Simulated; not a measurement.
# ZnIn₂Te₄ seen along its three axes

ZnIn₂Te₄, tetragonal, space group I4̄ (No. 82), with a = 6.105 Å and c = 12.306 Å. This is the relaxed structure, by PBEsol.

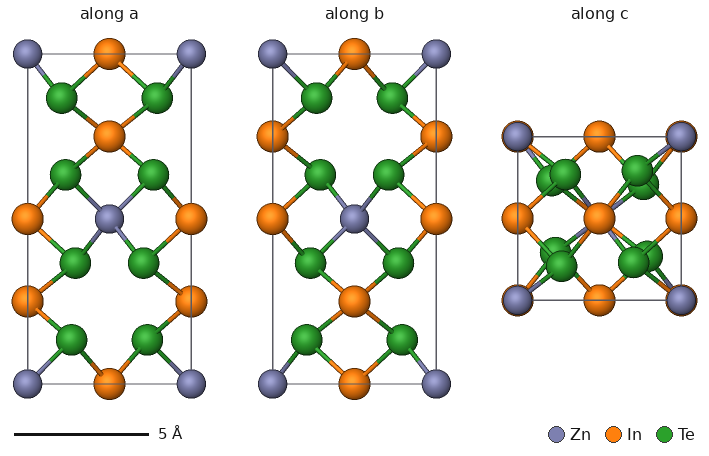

Down c the outline of the cell is a square, 6.11 Å on a side. The other two views show the cell's height c = 12.31 Å.

Atoms that lie behind one another merge in such a view: the 27 balls drawn show at 20 places down a, 20 places down b and 17 places down c.

The run says nothing on whether this crystal structure is the stable one.

Run time: 4.2 min on 1 thread of Arm Neoverse V1, shared host (cell relaxation, PBEsol, ZnIn2Te4, 7 atoms, k-mesh 6×6×6, cutoff 420 eV).
